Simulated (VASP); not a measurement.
# CdF2: structure and properties in VASP, part 3 of 6

What structure does CdF2 take at this level, and what are its properties? The cell is invented: it takes the structure of COD entry 9009027, PbF2 (space group 225 there), with some of its atoms replaced by other elements, volume scaled by an estimate. It may not be a known or stable phase.

VASP 6.6.1; PBEsol; plane waves and PAW (Cd, F); invented cell.

So far, gap on the k-mesh (eV): step 2 (rough relaxation of the start cell) 2.97; step 3 (relaxing cell and atoms (PBEsol)) 2.91; step 4 (single point with fields (PBEsol)) 2.91. The relaxed cell has a = 5.397 Å (conventional setting).

**5. Bands along the symmetry lines (PBEsol)**

Levels along the symmetry lines show where the bands peak and cross; KPOINTS_OPT computes them in the converged potential.

Contents of INCAR:

```
SYSTEM = CdF2
PREC = Accurate
ENCUT = 520
EDIFF = 1E-06
NELM = 100
ISMEAR = -1
SIGMA = 0.05
LREAL = .FALSE.
ALGO = Normal
GGA = PS
NBANDS = 26
LORBIT = 11
LWAVE = .FALSE.
LCHARG = .FALSE.
```

Contents of POSCAR:

```
CdF2
1.0
    0.0000000000      2.6987359264      2.6987359264
    2.6987359264      0.0000000000      2.6987359264
    2.6987359264      2.6987359264      0.0000000000
Cd F
1 2
Direct
    0.0000000000      0.0000000000      0.0000000000
    0.2500000000      0.2500000000      0.2500000000
    0.7500000000      0.7500000000      0.7500000000
```

Contents of KPOINTS:

```
Automatic mesh
0
Gamma
9 9 9
0 0 0
```

Contents of KPOINTS_OPT:

```
Line mode
16
Line-mode
Reciprocal
  0.00000000   0.00000000   0.00000000 GAMMA
  0.50000000   0.00000000   0.50000000 X

  0.50000000   0.00000000   0.50000000 X
  0.50000000   0.25000000   0.75000000 W

  0.50000000   0.25000000   0.75000000 W
  0.37500000   0.37500000   0.75000000 K

  0.37500000   0.37500000   0.75000000 K
  0.00000000   0.00000000   0.00000000 GAMMA

  0.00000000   0.00000000   0.00000000 GAMMA
  0.50000000   0.50000000   0.50000000 L

  0.50000000   0.50000000   0.50000000 L
  0.62500000   0.25000000   0.62500000 U

  0.62500000   0.25000000   0.62500000 U
  0.50000000   0.25000000   0.75000000 W

  0.50000000   0.25000000   0.75000000 W
  0.50000000   0.50000000   0.50000000 L

  0.50000000   0.50000000   0.50000000 L
  0.37500000   0.37500000   0.75000000 K

  0.62500000   0.25000000   0.62500000 U
  0.50000000   0.00000000   0.50000000 X
```

Potentials, in the order of the species: Cd and F (PBE family, release 64).

Command:

```sh
mpirun -np 1 vasp_std
```

Output:

```text
[... set-up lines as in an earlier step ...]
 entering main loop
       N       E                     dE             d eps       ncg     rms          rms(c)
DAV:   1     0.191400850907E+03    0.19140E+03   -0.14914E+04  1924   0.102E+03
DAV:   2    -0.506873767391E+01   -0.19647E+03   -0.18486E+03  2060   0.285E+02
DAV:   3    -0.129973286025E+02   -0.79286E+01   -0.78980E+01  2096   0.605E+01
DAV:   4    -0.130299252511E+02   -0.32597E-01   -0.32594E-01  1976   0.399E+00
DAV:   5    -0.130300304064E+02   -0.10516E-03   -0.10515E-03  2036   0.199E-01    0.940E+00
DAV:   6    -0.115846396532E+02    0.14454E+01   -0.20429E+00  2118   0.272E+01    0.749E+00
DAV:   7    -0.116155361181E+02   -0.30896E-01   -0.74217E-01  1900   0.589E+00    0.415E+00
DAV:   8    -0.116014773719E+02    0.14059E-01   -0.11433E-01  1890   0.263E+00    0.674E-01
DAV:   9    -0.115931460741E+02    0.83313E-02   -0.22237E-02  2094   0.176E+00    0.906E-02
DAV:  10    -0.115936269974E+02   -0.48092E-03   -0.23459E-03  1888   0.420E-01    0.111E-01
DAV:  11    -0.115937261311E+02   -0.99134E-04   -0.11398E-04  1954   0.901E-02    0.364E-02
DAV:  12    -0.115937478394E+02   -0.21708E-04   -0.51603E-05  1900   0.475E-02    0.202E-02
DAV:  13    -0.115937505012E+02   -0.26618E-05   -0.43100E-06  1954   0.154E-02    0.733E-03
DAV:  14    -0.115937505399E+02   -0.38669E-07   -0.36829E-07  1654   0.553E-03
   1 F= -.11593751E+02 E0= -.11593751E+02  d E =-.571874E-10
 Start KPOINTS_OPT (optional k-point list driver)
k-point batch [1-35\160]
       N       E                     dE             ncg
DAV:   1     0.920846707628E+03   -0.26440E+05     1868
DAV:   2    -0.613785303389E+04   -0.70587E+04     2016
DAV:   3    -0.642606363881E+04   -0.28821E+03     2078
DAV:   4    -0.642725768590E+04   -0.11940E+01     2144
DAV:   5    -0.642726155086E+04   -0.38650E-02     2136
DAV:   6    -0.642726157019E+04   -0.19335E-04     2056
DAV:   7    -0.642726157032E+04   -0.12569E-06     1562
[...]
k-point batch [141-160\160]
       N       E                     dE             ncg
DAV:   1     0.140541175717E+05   -0.19696E+05     1112
DAV:   2     0.101261744088E+05   -0.39279E+04     1160
DAV:   3     0.997223368658E+04   -0.15394E+03     1262
DAV:   4     0.997162266316E+04   -0.61102E+00     1264
DAV:   5     0.997162075841E+04   -0.19048E-02     1306
DAV:   6     0.997162074916E+04   -0.92491E-05     1232
DAV:   7     0.997162074909E+04   -0.68660E-07     1012
```

The job ended after 98 s (1 MPI rank of AMD EPYC 7R43, shared host; peak memory 0.16 GiB).

Parts of OUTCAR (step 5):

```text
   k-points           NKPTS =     35   k-points in BZ     NKDIM =     35   number of bands    NBANDS=     26

   NELECT =      26.0000    total number of electrons

 E-fermi :  -0.4057

 k-point     1 :       0.0000    0.0000    0.0000
  band No.  band energies     occupation
    ...
      9      -2.4627      2.00000
     10      -2.4627      2.00000
     11      -1.9801      2.00000
     12      -1.9801      2.00000
     13      -1.9801      2.00000
     14       1.4023      0.00000
     15      10.9929      0.00000
     16      10.9929      0.00000
     17      10.9929      0.00000
     18      15.8575      0.00000
    ...

  Total       -0.0159442     -0.0159442     -0.0159442     -0.0000000     -0.0000000      0.0000000
  in kB       -0.6498337     -0.6498337     -0.6498337     -0.0000000     -0.0000000      0.0000000
  external PRESSURE =      -0.6498337 kB  Pullay stress =       0.0000000 kB

 POSITION                                       TOTAL-FORCE (eV/Angst)
 -----------------------------------------------------------------------------------
      0.00000      0.00000      0.00000         0.000000      0.000000     -0.000000
      1.34937      1.34937      1.34937        -0.000000     -0.000000      0.000000
      4.04810      4.04810      4.04810         0.000000      0.000000     -0.000000
 -----------------------------------------------------------------------------------
    total drift:                                0.000000      0.000000      0.000000

  FREE ENERGIE OF THE ION-ELECTRON SYSTEM (eV)
  ---------------------------------------------------
  free  energy   TOTEN  =       -11.5937505399 eV

  energy  without entropy=      -11.5937505398  energy(sigma->0) =      -11.59375054

[... 8 parts as in an earlier step ...]

[... 8 further parts left out ...]
```

Spin-orbit coupling is off here; it would split degenerate levels.

Numbers from this step:

```yaml
bands: 26
fermi_energy: -0.4057 eV
pressure: -0.06498 GPa
least_gap_on_mesh_and_path: 2.885 eV
least_direct_gap_on_mesh_and_path: 3.382 eV
valence_top_at_k: 0.5, 0.25, 0.75
```

The electronic bands at the labelled points (eV, zero at the valence-band top; v1 is the highest filled band, c1 the lowest empty one):

```tsv
point	v4	v3	v2	v1	c1	c2
Γ	-0.98	-0.50	-0.50	-0.50	2.89	12.48
X	-2.99	-0.50	-0.09	-0.09	7.84	9.44
W	-1.54	-1.54	-0.59	0.00	7.91	11.28
K	-2.33	-0.96	-0.35	-0.20	7.80	10.53
Γ	-0.98	-0.50	-0.50	-0.50	2.89	12.48
L	-1.86	-1.86	-0.40	-0.40	7.02	8.95
U	-2.33	-0.96	-0.35	-0.20	7.80	10.53
W	-1.54	-1.54	-0.59	0.00	7.91	11.28
L	-1.86	-1.86	-0.40	-0.40	7.02	8.95
K	-2.33	-0.96	-0.35	-0.20	7.80	10.53
jump to U	-2.33	-0.96	-0.35	-0.20	7.80	10.53
X	-2.99	-0.50	-0.09	-0.09	7.84	9.44
```

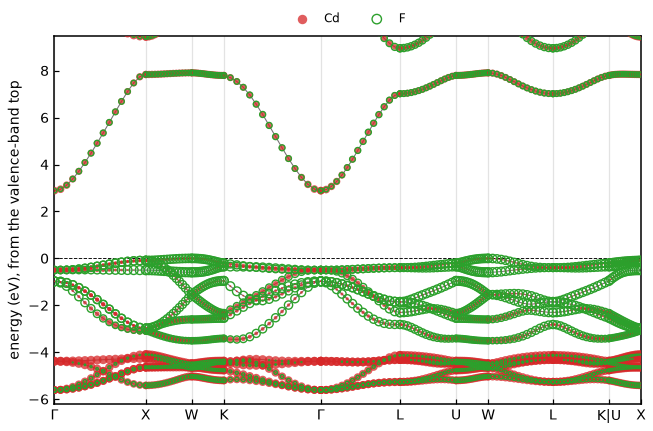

Electronic bands along the path; dots are coloured as in the legend, and their area grows with the weight.

The path lowers the gap by 0.03 eV against the mesh alone, so a band edge lies off the mesh.

**6. Total and projected DOS (PBEsol)**

Here the states are counted by energy and projected on the atoms. The mesh is finer than in the run before.

INCAR, as its differences from that of step 5:

```diff
@@ -5,3 +5,3 @@
 NELM = 100
-ISMEAR = -1
+ISMEAR = -5
 SIGMA = 0.05
@@ -14 +14,2 @@
 LCHARG = .FALSE.
+NEDOS = 2001
```

POSCAR is that of step 5.

Contents of KPOINTS:

```
Automatic mesh
0
Gamma
13 13 13
0 0 0
```

Command:

```sh
mpirun -np 1 vasp_std
```

Output:

```text
[... set-up lines as in an earlier step ...]
 entering main loop
       N       E                     dE             d eps       ncg     rms          rms(c)
DAV:   1     0.191792422612E+03    0.19179E+03   -0.14775E+04  4544   0.102E+03
DAV:   2    -0.529495088964E+01   -0.19709E+03   -0.18676E+03  5052   0.286E+02
DAV:   3    -0.129990164477E+02   -0.77041E+01   -0.76767E+01  4928   0.597E+01
DAV:   4    -0.130299554322E+02   -0.30939E-01   -0.30937E-01  4826   0.387E+00
DAV:   5    -0.130300608373E+02   -0.10541E-03   -0.10540E-03  4828   0.196E-01    0.940E+00
DAV:   6    -0.115840107084E+02    0.14461E+01   -0.20405E+00  5196   0.274E+01    0.750E+00
DAV:   7    -0.116156081584E+02   -0.31597E-01   -0.74959E-01  4538   0.593E+00    0.415E+00
DAV:   8    -0.116016409222E+02    0.13967E-01   -0.11552E-01  4570   0.265E+00    0.679E-01
DAV:   9    -0.115931758184E+02    0.84651E-02   -0.22611E-02  5006   0.178E+00    0.907E-02
DAV:  10    -0.115936582039E+02   -0.48239E-03   -0.23620E-03  4526   0.423E-01    0.111E-01
DAV:  11    -0.115937573247E+02   -0.99121E-04   -0.11585E-04  4670   0.914E-02    0.364E-02
DAV:  12    -0.115937791955E+02   -0.21871E-04   -0.51870E-05  4566   0.476E-02    0.203E-02
DAV:  13    -0.115937818506E+02   -0.26551E-05   -0.43110E-06  4700   0.154E-02    0.735E-03
DAV:  14    -0.115937818899E+02   -0.39292E-07   -0.36980E-07  4010   0.552E-03
   1 F= -.11593782E+02 E0= -.11593782E+02  d E =0.000000E+00
```

The job ended after 87 s (1 MPI rank; peak memory 0.17 GiB).

OUTCAR, selected parts (step 6):

```text
   k-points           NKPTS =     84   k-points in BZ     NKDIM =     84   number of bands    NBANDS=     26

   NELECT =      26.0000    total number of electrons

 E-fermi :  -1.4959

 k-point     2 :       0.0769    0.0000    0.0000
  band No.  band energies     occupation
    ...
      9      -2.5034      2.00000
     10      -2.5034      2.00000
     11      -2.0025      2.00000
     12      -1.9761      2.00000
     13      -1.9761      2.00000
     14       1.6411      0.00000
     15      10.6816      0.00000
     16      11.0816      0.00000
     17      11.0816      0.00000
     18      16.3039      0.00000
    ...

  Total       -0.0157601     -0.0157601     -0.0157601     -0.0000000     -0.0000000      0.0000000
  in kB       -0.6423306     -0.6423306     -0.6423306     -0.0000000     -0.0000000      0.0000000
  external PRESSURE =      -0.6423306 kB  Pullay stress =       0.0000000 kB

 POSITION                                       TOTAL-FORCE (eV/Angst)
 -----------------------------------------------------------------------------------
      0.00000      0.00000      0.00000        -0.000000     -0.000000     -0.000000
      1.34937      1.34937      1.34937        -0.000000     -0.000000     -0.000000
      4.04810      4.04810      4.04810         0.000000      0.000000      0.000000
 -----------------------------------------------------------------------------------
    total drift:                                0.000000      0.000000      0.000000

  FREE ENERGIE OF THE ION-ELECTRON SYSTEM (eV)
  ---------------------------------------------------
  free  energy   TOTEN  =       -11.5937818899 eV

  energy  without entropy=      -11.5937818899  energy(sigma->0) =      -11.59378189

[... 9 parts as in an earlier step ...]

[... 7 further parts left out ...]
```

Numbers from this step:

| Quantity | Value |
| --- | --- |
| irreducible k-points | 84 |
| Fermi energy | -1.496 eV |
| pressure | -0.06423 GPa |
| valence top at k | -0.3077, 0.4615, 0.2308 |
| gap on the k-mesh | 2.900 eV |
| least direct gap on the k-mesh | 3.382 eV |

The density of states has structure finer than the step of the table below, so its rows give means over 1 eV, whole bins alone (the curve runs from -12.0 to 10.9 eV). Peaks (eV: height): total -5.2: 15.2, -4.3: 21.7, -1.9: 5.32, -0.4: 17.9; F p -5.2: 2.43, -1.9: 3.46, -0.4: 12.4; Cd d -5.2: 10.5, -4.3: 20.2, -0.4: 2.99; Cd s -3.4: 0.424, 7.8: 0.762, 9.9: 0.179; Cd p -5.2: 0.0651, -1.9: 0.165, 9.9: 0.412.

States under -12.0 eV and over 10.9 eV are left out. Density of states against energy, zero at the valence-band top; means over each step; values in states/eV/cell:

```tsv
energy (eV)	total	F p	Cd d	Cd s	Cd p
-7	0	0	0	0	0
-6	0.0926	0.0167	0.0632	0	3.5e-5
-5	5.90	0.781	4.40	0.0204	0.0129
-4	3.81	0.124	3.46	0.00529	0.00253
-3	2.18	1.11	0.317	0.172	0.0231
-2	3.66	2.28	0.395	0.0211	0.111
-1	2.35	1.63	0.240	0.00607	0.0339
0	3.76	2.68	0.560	2.9e-4	0.00246
1	0	0	0	0	0
2	0	0	0	0	0
3	0.0185	0.00117	0	0.00673	9.4e-5
4	0.102	0.0140	9.0e-5	0.0343	0.00138
5	0.207	0.0405	4.2e-4	0.0677	0.00422
6	0.373	0.0869	0.00110	0.129	0.00834
7	0.841	0.217	0.00211	0.350	0.0114
8	0.457	0.119	0.00128	0.220	0.00255
9	0.151	0.0286	6.5e-4	0.00432	0.0208
10	1.54	0.192	0.0185	0.105	0.251
```

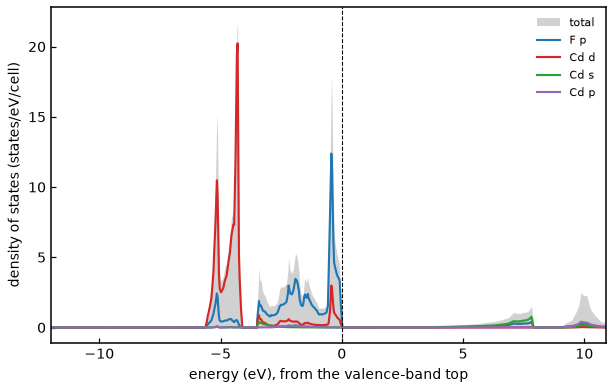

Density of states against energy.

The gap on this mesh is 2.90 eV. In the top eV of the valence band the largest shares in the PAW spheres are F p 71 % and Cd d 14 %. The rest lies in smaller channels or between the spheres.

(Part 3 of 6 ends here.)

[Lines on the potential files, build, host, timing and source positions are cut from VASP's logs without a mark.]

[Logs are printed without paths, hosts, clocks, repeated set-up lines and the standing remarks that a program may print on its own settings, such as how far it seeks lower states.]

[Hosts, paths, dates, database ids (printed as entryN), source tags and the programs' standing remarks are cut or masked in the printed files.]

[A measured line is paired with the nearest computed mode of its activity, which favours agreement.]

[In band tables of VASP the shares of atoms and orbitals are scaled to a sum of 1 inside the atoms' spheres.]
